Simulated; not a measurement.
# Electron bands of NiO by spin

NiO in the cubic space group Fm3̄m; a = 4.172 Å. Calculated with the LDA+U functional (a plane-wave cutoff of 420 eV and 12 × 12 × 12 k-points). The cell of 2 atoms carries a moment of 2.00 μB. Zero is the Fermi level, the same for both spins.

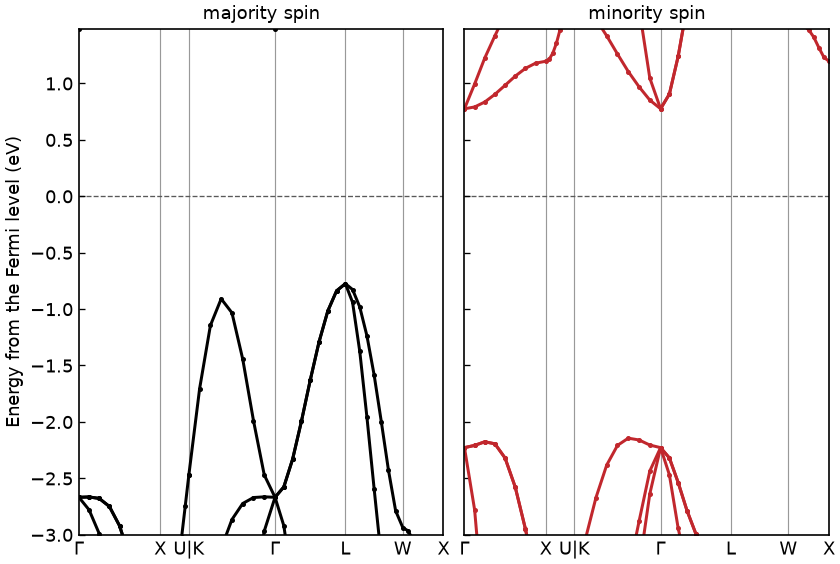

The majority spin has a gap of 2.26 eV at the Fermi level on these lines, from −0.78 to 1.48 eV. The minority spin has a gap of 2.92 eV at the Fermi level on these lines, from −2.14 to 0.78 eV. The bands are those of this one magnetic state; whether another order of the moments lies lower isn't tested here.

Run times and hardware (LDA+U, spin-polarised, NiO, 2 atoms, k-mesh 12×12×12, cutoff 420 eV), all on 4 threads of AMD EPYC 7R43 (Zen 3), shared host:

| run | dense mesh | wall time |
| --- | --- | --- |
| SCF | – | 3.4 s |
| SCF, dense-mesh levels and bands, from a saved state | 22×22×22 | 4.8 s |
